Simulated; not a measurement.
# Phonons of LuPd₃

LuPd₃ in the cubic space group Pm3̄m, with a = 4.018 Å. The phonons were computed with PBEsol by linear response on a 3 × 3 × 3 mesh of wavevectors (a plane-wave cutoff of 420 eV and 9 × 9 × 9 k-points), at the computed lattice constants. The density of states is smoothed a little. Dots mark the points of the path between which the lines are smooth curves.

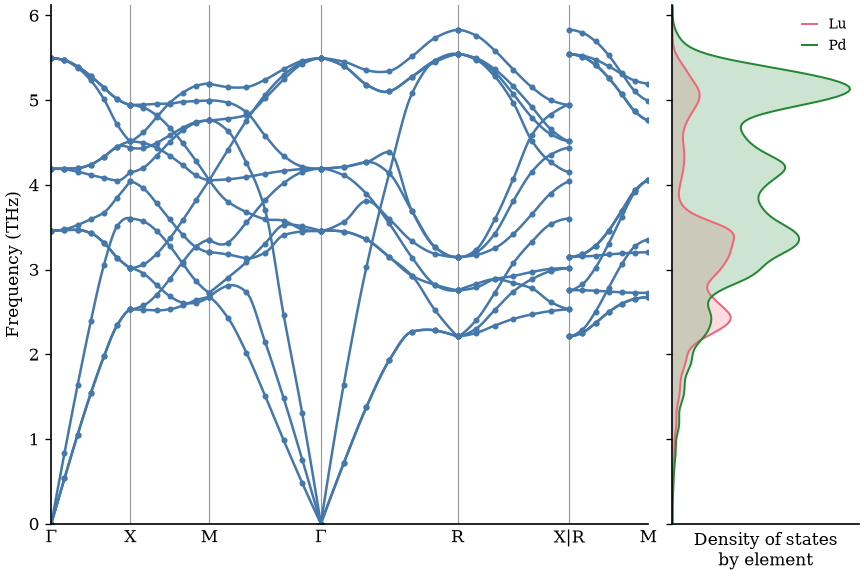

The primitive cell holds four atoms, which makes 12 branches: three acoustic ones and nine optical ones. The top of the dispersion is 5.83 THz, reached at R. Half of the modes lie below 3.72 THz. Along Γ–X, for example, the two lowest branches coincide: they are the transverse acoustic pair, which reaches 2.53 THz at X. The slopes of the acoustic branches next to Γ give speeds of sound towards X of 2.6 km/s for the two transverse waves and 4.0 km/s for the longitudinal one.

The run (DFPT phonons and electron-phonon coupling, PBEsol, LuPd3, 4 atoms, k-mesh 9×9×9, cutoff 420 eV, q-mesh 3×3×3, dense mesh 12×12×12) took 42 s on 1 × NVIDIA GB200 (shared by up to 2 runs) with 16 threads of Arm Neoverse V2, shared host.
